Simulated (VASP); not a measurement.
## A vacancy on the Ba site in a supercell of Ba2H3NO6

Wanted: what a vacancy on the Ba site costs in Ba2H3NO6 and how the lattice relaxes round it. The start is a cell from a database of measured crystal structures.

Program: VASP 6.6.1. Level of theory: LDA; plane waves and PAW (Ba_sv, O, N, H), in the first sound run; inputs show where later runs differ. Results are calculated unless marked as measured.

### Step 1. The host crystal

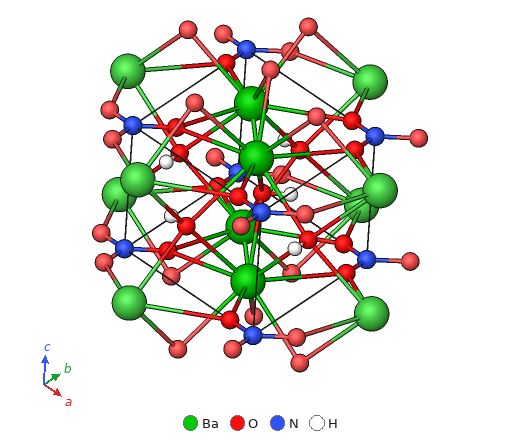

Start, viewed slightly off an axis; barium green, oxygen red, nitrogen blue, hydrogen white. Some periodic images of atoms are drawn too.

Structure file:

```cif
data_structure
_symmetry_space_group_name_H-M 'P-62m'
_symmetry_Int_Tables_number 189
_cell_length_a 6.9069
_cell_length_b 6.9069
_cell_length_c 3.8028
_cell_angle_alpha 90.000
_cell_angle_beta 90.000
_cell_angle_gamma 120.000
_cell_volume 157.11
loop_
_atom_site_label
_atom_site_type_symbol
_atom_site_symmetry_multiplicity
_atom_site_Wyckoff_symbol
_atom_site_fract_x
_atom_site_fract_y
_atom_site_fract_z
_atom_site_occupancy
Ba1 Ba 2 c 0.66667 0.33333 0.00000 1
O1 O 3 g 0.00000 0.44860 0.50000 1
O2 O 3 f 0.82040 0.00000 0.00000 1
N1 N 1 a 0.00000 0.00000 0.00000 1
H1 H 3 g 0.00000 0.33100 0.50000 1
```

### Step 2. The host at zero pressure

The later steps need the crystal at this functional's own lattice; a raised cutoff keeps the stress reliable while the cell changes.

Contents of INCAR:

```
SYSTEM = Ba2H3NO6
PREC = Normal
ENCUT = 520
EDIFF = 1E-05
NELM = 120
ISMEAR = 0
SIGMA = 0.05
LREAL = Auto
ALGO = Fast
GGA = CA
NBANDS = 44
LORBIT = 11
LWAVE = .FALSE.
LCHARG = .FALSE.
KPAR = 4
IBRION = 2
NSW = 40
ISIF = 3
EDIFFG = -0.03
POTIM = 0.4
```

Contents of POSCAR:

```
Ba2H3NO6
1.0
    6.9069000000      0.0000000000      0.0000000000
   -3.4534500000      5.9815508614      0.0000000000
    0.0000000000      0.0000000000      3.8028000000
Ba O N H
2 6 1 3
Direct
    0.6666666667      0.3333333333      0.0000000000
    0.3333333333      0.6666666667      0.0000000000
    0.0000000000      0.4486000000      0.5000000000
    0.5514000000      0.5514000000      0.5000000000
    0.4486000000      0.0000000000      0.5000000000
    0.8204000000      0.0000000000      0.0000000000
    0.0000000000      0.8204000000      0.0000000000
    0.1796000000      0.1796000000      0.0000000000
    0.0000000000      0.0000000000      0.0000000000
    0.0000000000      0.3310000000      0.5000000000
    0.6690000000      0.6690000000      0.5000000000
    0.3310000000      0.0000000000      0.5000000000
```

Contents of KPOINTS:

```
Automatic mesh
0
Gamma
3 3 4
0 0 0
```

The projector-augmented-wave data sets are Ba_sv, O, N and H (LDA family, release 64).

The run is started by

```
> mpirun -np 4 vasp_std
```

Log:

```text
[banner, memory and clock lines left out]
running    4 mpi-ranks, on    1 nodes
[...]
LDA part: xc-table for (Slater(with rela. corr.)+CA(PZ))
 , standard interpolation
 POSCAR, INCAR and KPOINTS ok, starting setup
[...]
entering main loop
       N       E                     dE             d eps       ncg     rms          rms(c)
DAV:   1     0.411909424363E+03    0.41191E+03   -0.32618E+04   792   0.135E+03
DAV:   2    -0.531722592174E+02   -0.46508E+03   -0.44450E+03  1012   0.301E+02
DAV:   3    -0.851646295956E+02   -0.31992E+02   -0.31752E+02  1020   0.834E+01
DAV:   4    -0.861419857351E+02   -0.97736E+00   -0.97563E+00  1232   0.121E+01
[...]
RMM:  15    -0.738718481798E+02   -0.47522E-04   -0.56424E-04   829   0.515E-02    0.108E-02
RMM:  16    -0.738718660669E+02   -0.17887E-04   -0.19518E-04   657   0.276E-02    0.532E-03
RMM:  17    -0.738718750749E+02   -0.90080E-05   -0.95078E-05   625   0.171E-02
   1 F= -.73871875E+02 E0= -.73871875E+02  d E =-.738719E+02
[... from here on, the cycles between the ionic steps are left out ...]
   2 F= -.62060916E+02 E0= -.62058035E+02  d E =0.118110E+02
   4 F= -.67517854E+02 E0= -.67517854E+02  d E =0.635402E+01
   7 F= -.76934284E+02 E0= -.76934284E+02  d E =-.306241E+01
  10 F= -.76998690E+02 E0= -.76998690E+02  d E =-.312682E+01
  13 F= -.77069993E+02 E0= -.77069993E+02  d E =-.713030E-01
  16 F= -.77076706E+02 E0= -.77076706E+02  d E =-.384393E-02
  19 F= -.77092578E+02 E0= -.77092578E+02  d E =-.928371E-03
  22 F= -.77100621E+02 E0= -.77100621E+02  d E =-.897080E-02
  25 F= -.77102732E+02 E0= -.77102732E+02  d E =-.199877E-02
  28 F= -.77108989E+02 E0= -.77108989E+02  d E =-.116478E-02
  31 F= -.77110496E+02 E0= -.77110496E+02  d E =-.131238E-02
  34 F= -.77110949E+02 E0= -.77110949E+02  d E =-.358433E-03
  37 F= -.77111773E+02 E0= -.77111773E+02  d E =-.118240E-02
  39 F= -.77111739E+02 E0= -.77111739E+02  d E =-.114864E-02
  40 F= -.77111772E+02 E0= -.77111772E+02  d E =-.118140E-02
[...]
```

It took 1.9 min on 4 MPI ranks of Intel Xeon 6975P-C (Granite Rapids), shared host; peak memory 0.81 GiB.

The logs omit lines about the potential files and the build; timing stands in the text.

OUTCAR, selected parts (step 2):

```text
 k-point     1 :       0.0000    0.0000    0.0000
  band No.  band energies     occupation
    ...
     28      -0.7546      2.00000
     29      -0.7062      2.00000
     30       0.0481      2.00000
     31       0.0481      2.00000
     32       0.2091      2.00000
     33       3.2375      0.00000
     34       4.3805      0.00000
     35       5.1004      0.00000
     36       6.9825      0.00000
     37       6.9825      0.00000
    ...

  Total        0.0225862      0.0225862      0.1532802      0.0000000      0.0000000      0.0000000
  in kB        0.2417319      0.2417319      1.6405031      0.0000000      0.0000000      0.0000000
  external PRESSURE =       0.7079889 kB  Pullay stress =       0.0000000 kB

 POSITION                                       TOTAL-FORCE (eV/Angst)
 -----------------------------------------------------------------------------------
      3.40514      1.96596     -0.00000        -0.000000     -0.000000      0.000000
     -0.00000      3.93192     -0.00000        -0.000000      0.000000      0.000000
     -1.52005      2.63280      1.86350         0.002760     -0.004780      0.000000
      1.88509      3.26508      1.86350         0.002760      0.004780     -0.000000
      3.04010     -0.00000      1.86350        -0.005519      0.000000     -0.000000
      5.55406      0.00000      0.00000        -0.000442      0.000000     -0.000000
     -2.77703      4.80996     -0.00000         0.000221     -0.000383      0.000000
      0.62811      1.08792     -0.00000         0.000221      0.000383     -0.000000
      0.00000      0.00000      0.00000        -0.000000      0.000000      0.000000
      5.78063      1.78342      1.86350         0.020261     -0.035092      0.000000
      2.37549      4.11446      1.86350         0.020261      0.035092     -0.000000
      2.05931     -0.00000      1.86350        -0.040521      0.000000      0.000000
 -----------------------------------------------------------------------------------
    total drift:                                0.000132      0.000228      0.000009

  FREE ENERGIE OF THE ION-ELECTRON SYSTEM (eV)
  ---------------------------------------------------
  free  energy   TOTEN  =       -77.1117721199 eV

  energy  without entropy=      -77.1117721199  energy(sigma->0) =      -77.11177212

[... 19 further parts left out ...]
[key lines of the parts left out:]
E-fermi :   0.6661
```

Relaxation path (22 of 40):

```
step  energy less that of the first step (eV)  largest force (eV/Å)  pressure (GPa)  volume (Å³)
   1                                   0.0000               15.3835           11.55       157.11
   3                                   9.3547                4.0047          -16.11       171.48
   5                                  -0.1877                5.2806          -11.32       162.68
   7                                  -3.0624                1.6447           -0.63       158.49
   8                                  -3.1230                0.3683           -2.82       159.01
  10                                  -3.1268                0.2470           -2.26       158.87
  12                                  -3.1978                0.3467            0.20       151.49
  14                                  -3.1829                0.8516           -0.88       150.69
  16                                  -3.2048                0.1611            0.06       150.88
  18                                  -3.2198                0.5296            0.29       150.91
  20                                  -3.2232                0.4102            0.13       150.95
  21                                  -3.2268                0.2500           -0.11       151.02
  23                                  -3.2289                0.0398           -0.44       151.12
  25                                  -3.2309                0.0438           -0.34       150.84
  27                                  -3.2359                0.1344            0.10       149.60
  29                                  -3.2373                0.0957            0.12       149.43
  31                                  -3.2386                0.1091            0.30       149.43
  33                                  -3.2387                0.1451            0.39       149.43
  34                                  -3.2391                0.1217            0.31       149.48
  36                                  -3.2393                0.1144           -0.18       149.91
  38                                  -3.2399                0.0408            0.05       149.71
  40                                  -3.2399                0.0405            0.07       149.70
```

```
conventional cell, symmetrised  before  after  change
                         a (Å)   6.907  6.810  -1.4 %
                         b (Å)   6.907  6.810  -1.4 %
                         c (Å)   3.803  3.727  -2.0 %
              volume (Å³/atom)   13.09  12.47  -4.7 %
```

The atoms that moved most (Å, as changes of fractional coordinates times the final cell):

```
atom      dx      dy     dz  length
 H12  -0.195   0.000  0.000   0.195
 H10   0.097  -0.169  0.000   0.195
 H11   0.097   0.169  0.000   0.195
  O6  -0.033   0.000  0.000   0.033
  O7   0.017  -0.029  0.000   0.033
  O8   0.017   0.029  0.000   0.033
  O3   0.007  -0.013  0.000   0.015
  O4   0.007   0.013  0.000   0.015
```

Final coordinates:

```xyz
12
Lattice="6.8103 0.0000 0.0000 -3.4051 5.8979 0.0000 0.0000 0.0000 3.7270" Properties=species:S:1:pos:R:3 pbc="T T T"
Ba    3.4051    1.9660    0.0000
Ba    0.0000    3.9319    0.0000
O    -1.5200    2.6328    1.8635
O     1.8851    3.2651    1.8635
O     3.0401    0.0000    1.8635
O     5.5541    0.0000    0.0000
O    -2.7770    4.8100    0.0000
O     0.6281    1.0879    0.0000
N     0.0000    0.0000    0.0000
H    -1.0297    1.7834    1.8635
H     2.3755    4.1145    1.8635
H     2.0593    0.0000    1.8635
```

The run used up its steps with a largest force of 0.04 eV/Å at its last finished step, so it is continued.

### Step 3. Going on with the relaxation

The relaxation goes on from its last finished geometry.

INCAR: that of step 2 with these lines changed.

```diff
@@ -15,3 +15,3 @@
 KPAR = 4
-IBRION = 2
+IBRION = 1
 NSW = 40
@@ -19,2 +19,2 @@
 EDIFFG = -0.03
-POTIM = 0.4
+POTIM = 0.3
```

Contents of POSCAR:

```
Ba2H3NO6
1.0
    6.8102841372      0.0000000000      0.0000000000
   -3.4051420686      5.8978790698      0.0000000000
    0.0000000000      0.0000000000      3.7269916876
Ba O N H
2 6 1 3
Direct
    0.6666666667      0.3333333333      0.0000000000
    0.3333333333      0.6666666667      0.0000000000
    0.0000000000      0.4463980602      0.5000000000
    0.5536019398      0.5536019398      0.5000000000
    0.4463980602      0.0000000000      0.5000000000
    0.8155405647      0.0000000000      0.0000000000
    0.0000000000      0.8155405647      0.0000000000
    0.1844594353      0.1844594353      0.0000000000
    0.0000000000      0.0000000000      0.0000000000
    1.0000000000      0.3023827024      0.5000000000
    0.6976172976      0.6976172976      0.5000000000
    0.3023827024      0.0000000000      0.5000000000
```

KPOINTS is that of step 2.

The run is started by

```
> mpirun -np 4 vasp_std
```

Log:

```text
[... set-up lines as in an earlier step ...]
 entering main loop
       N       E                     dE             d eps       ncg     rms          rms(c)
DAV:   1     0.386879268542E+03    0.38688E+03   -0.32736E+04   792   0.136E+03
DAV:   2    -0.606318505142E+02   -0.44751E+03   -0.42969E+03  1068   0.295E+02
DAV:   3    -0.864505700580E+02   -0.25819E+02   -0.25625E+02   960   0.746E+01
DAV:   4    -0.872331280774E+02   -0.78256E+00   -0.78154E+00  1256   0.103E+01
DAV:   5    -0.872392136691E+02   -0.60856E-02   -0.60843E-02   952   0.103E+00    0.193E+01
RMM:   6    -0.777521749582E+02    0.94870E+01   -0.35098E+01   792   0.220E+01    0.823E+00
RMM:   7    -0.774406340110E+02    0.31154E+00   -0.30855E+00   829   0.660E+00    0.533E+00
RMM:   8    -0.771045320121E+02    0.33610E+00   -0.11765E+00   818   0.489E+00    0.121E+00
RMM:   9    -0.770975941185E+02    0.69379E-02   -0.29602E-01   897   0.180E+00    0.527E-01
RMM:  10    -0.770997634550E+02   -0.21693E-02   -0.65625E-02   884   0.944E-01    0.218E-01
RMM:  11    -0.771012714853E+02   -0.15080E-02   -0.23819E-02   942   0.477E-01    0.215E-01
RMM:  12    -0.771008500165E+02    0.42147E-03   -0.70275E-03   918   0.252E-01    0.695E-02
RMM:  13    -0.771011338645E+02   -0.28385E-03   -0.34535E-03   934   0.166E-01    0.534E-02
RMM:  14    -0.771011876178E+02   -0.53753E-04   -0.11788E-03   867   0.888E-02    0.147E-02
RMM:  15    -0.771012477137E+02   -0.60096E-04   -0.63325E-04   816   0.480E-02    0.912E-03
RMM:  16    -0.771012674238E+02   -0.19710E-04   -0.19100E-04   667   0.290E-02    0.859E-03
RMM:  17    -0.771012759804E+02   -0.85566E-05   -0.10645E-04   612   0.192E-02    0.211E-03
RMM:  18    -0.771012799720E+02   -0.39915E-05   -0.40214E-05   585   0.133E-02
   1 F= -.77101280E+02 E0= -.77101280E+02  d E =-.771013E+02
 BRION: g(F)=  0.157E-03 g(S)=  0.616E-04
 bond charge predicted
       N       E                     dE             d eps       ncg     rms          rms(c)
DAV:   1    -0.771014754502E+02   -0.19947E-03   -0.49156E-03   836   0.393E-01    0.693E-02
RMM:   2    -0.771013987735E+02    0.76677E-04   -0.27138E-04   817   0.802E-02    0.256E-02
RMM:   3    -0.771013858352E+02    0.12938E-04   -0.66779E-05   750   0.355E-02    0.804E-03
RMM:   4    -0.771013839761E+02    0.18592E-05   -0.94450E-06   512   0.123E-02
   2 F= -.77101384E+02 E0= -.77101384E+02  d E =-.104004E-03
 BRION: g(F)=  0.289E-03 g(S)=  0.809E-04 retain N=  1 mean eig= 0.32
 eig:   0.318
 bond charge predicted
       N       E                     dE             d eps       ncg     rms          rms(c)
DAV:   1    -0.771014612920E+02   -0.75457E-04   -0.58287E-03   892   0.366E-01    0.217E-02
RMM:   2    -0.771014672698E+02   -0.59777E-05   -0.15803E-04   691   0.552E-02    0.129E-02
RMM:   3    -0.771014650568E+02    0.22129E-05   -0.11650E-05   517   0.166E-02
   3 F= -.77101465E+02 E0= -.77101465E+02  d E =-.810808E-04
 BRION: g(F)=  0.785E-04 g(S)=  0.333E-04 retain N=  1 mean eig= 0.50
 eig:   0.496
 reached required accuracy - stopping structural energy minimisation
```

Run time: 13 s. Hardware: 4 MPI ranks; peak memory 0.78 GiB.

OUTCAR, selected parts (step 3):

```text
  LATTYP: Found a hexagonal cell.
 ALAT       =     6.8102841372
 C/A-ratio  =     0.5472593525

The static configuration has the point symmetry D_3h.

 Found      9 irreducible k-points:

   ENCUT  =  520.0 eV  38.22 Ry    6.18 a.u.  12.66 12.66  6.93*2*pi/ulx,y,z

   NELECT =      64.0000    total number of electrons

 E-fermi :   0.5996

 k-point     1 :       0.0000    0.0000    0.0000
  band No.  band energies     occupation
    ...
     28      -0.7551      2.00000
     29      -0.7091      2.00000
     30       0.0474      2.00000
     31       0.0474      2.00000
     32       0.2075      2.00000
     33       3.2337      0.00000
     34       4.3751      0.00000
     35       5.0997      0.00000
     36       6.9787      0.00000
     37       6.9787      0.00000
    ...

 k-point     2 :       0.3333    0.0000    0.0000
  band No.  band energies     occupation
    ...
     28      -0.7153      2.00000
     29      -0.5451      2.00000
     30      -0.3297      2.00000
     31       0.0193      2.00000
     32       0.0750      2.00000
     33       3.1698      0.00000
     34       4.9760      0.00000
     35       5.6216      0.00000
     36       6.5428      0.00000
     37       6.6126      0.00000
    ...

  Total       -0.0346592     -0.0346592      0.1068542      0.0000000      0.0000000      0.0000000
  in kB       -0.3707731     -0.3707731      1.1430936      0.0000000      0.0000000      0.0000000
  external PRESSURE =       0.1338491 kB  Pullay stress =       0.0000000 kB

  energy-cutoff  :      520.00
  volume of cell :      149.77
      direct lattice vectors                 reciprocal lattice vectors
     6.810339550  0.000000000  0.000000000     0.146835557  0.084775548 -0.000000000
    -3.405169775  5.897927059  0.000000000     0.000000000  0.169551097 -0.000000000
     0.000000000  0.000000000  3.728654062     0.000000000 -0.000000000  0.268193290

 POSITION                                       TOTAL-FORCE (eV/Angst)
 -----------------------------------------------------------------------------------
      3.40517      1.96598      0.00000         0.000000     -0.000000      0.000000
     -0.00000      3.93195      0.00000         0.000000     -0.000000      0.000000
     -1.51973      2.63225      1.86433         0.010085     -0.017468     -0.000000
      1.88544      3.26568      1.86433         0.010085      0.017468      0.000000
      3.03946      0.00000      1.86433        -0.020170     -0.000000      0.000000
      5.55408      0.00000     -0.00000        -0.002910     -0.000000      0.000000
     -2.77704      4.80998      0.00000         0.001455     -0.002520     -0.000000
      0.62813      1.08795      0.00000         0.001455      0.002520      0.000000
      0.00000      0.00000     -0.00000         0.000000     -0.000000      0.000000
     -1.02911      1.78248      1.86433         0.011058     -0.019153      0.000000
      2.37605      4.11545      1.86433         0.011058      0.019153     -0.000000
      2.05823      0.00000      1.86433        -0.022116     -0.000000      0.000000
 -----------------------------------------------------------------------------------
    total drift:                                0.000110      0.000191      0.000009

  FREE ENERGIE OF THE ION-ELECTRON SYSTEM (eV)
  ---------------------------------------------------
  free  energy   TOTEN  =       -77.1014650568 eV

  energy  without entropy=      -77.1014650568  energy(sigma->0) =      -77.10146506

 reached required accuracy - stopping structural energy minimisation

 total charge
# of ion       s       p       d       tot
------------------------------------------
    1        2.006   5.630   0.304   7.940
    2        2.006   5.630   0.304   7.940
    3        1.550   3.519   0.000   5.069
    4        1.550   3.519   0.000   5.069
    5        1.550   3.519   0.000   5.069
    6        1.576   3.493   0.000   5.070
    7        1.576   3.493   0.000   5.070
    8        1.576   3.493   0.000   5.070
    9        1.203   2.600   0.000   3.803
   10        0.608   0.120   0.000   0.728
   11        0.608   0.120   0.000   0.728
   12        0.608   0.120   0.000   0.728
--------------------------------------------------
tot         16.418  35.255   0.608  52.280

[... 4 parts as in an earlier step ...]

[... 6 further parts left out ...]
```

CONTCAR:

```
Ba2H3NO6
   1.00000000000000
     6.8103395503689432    0.0000000000000000    0.0000000000000000
    -3.4051697751844716    5.8979270590120088    0.0000000000000000
     0.0000000000000000    0.0000000000000000    3.7286540622260023
  Ba              O               N               H
     2     6     1     3
Direct
     0.6666666667000030    0.3333333332999970   -0.0000000000000000
     0.3333333332999970    0.6666666667000030   -0.0000000000000000
    -0.0000000000000000    0.4463000754328180    0.5000000000000000
     0.5536999245671891    0.5536999245671891    0.5000000000000000
     0.4463000754328180    0.0000000000000000    0.5000000000000000
     0.8155368400797592    0.0000000000000000   -0.0000000000000000
    -0.0000000000000000    0.8155368400797592    0.0000000000000000
     0.1844631599202408    0.1844631599202408    0.0000000000000000
     0.0000000000000000    0.0000000000000000   -0.0000000000000000
    -0.0000000000000000    0.3022213260873455    0.5000000000000000
     0.6977786739126545    0.6977786739126545    0.5000000000000000
     0.3022213260873455    0.0000000000000000    0.5000000000000000
```

The gap is read on the k-mesh alone, so it is an upper bound where the band edges lie off the mesh. Harder data sets than Ba_sv exist (the GW ones), and pressures, volumes and forces can shift noticeably with them. The run keeps the 12 symmetry operations of its start, so it cannot find a distortion of lower symmetry.

Little changed from the start: no atom moved by 0.005 Å and no cell edge by 0.1 %.

A gap read on the k-mesh alone can miss the band edges.

Numbers from this step:

```yaml
electronic_cycles: 25
electrons: 64
free_energy_toten: -77.1015 eV
fermi_energy: 0.5996 eV
metallic: no
gap_on_the_k_mesh: 2.333 eV
least_direct_gap_on_the_k_mesh: 2.333 eV
```

The run ended after 3 ionic steps, 0.000 eV below its first step, once forces and stress met EDIFFG = -0.03.

(Continued in part 2 of 13.)

[Lines on the potential files, build, host, timing and source positions are cut from VASP's logs without a mark.]

[Logs are printed without paths, hosts, clocks, repeated set-up lines and the standing remarks that a program may print on its own settings, such as how far it seeks lower states.]

[Hosts, paths, dates, database ids (printed as entryN), source tags and the programs' standing remarks are cut or masked in the printed files.]

[Runs that stopped without an error message from VASP are left out.]

[In band tables of VASP the shares of atoms and orbitals are scaled to a sum of 1 inside the atoms' spheres.]
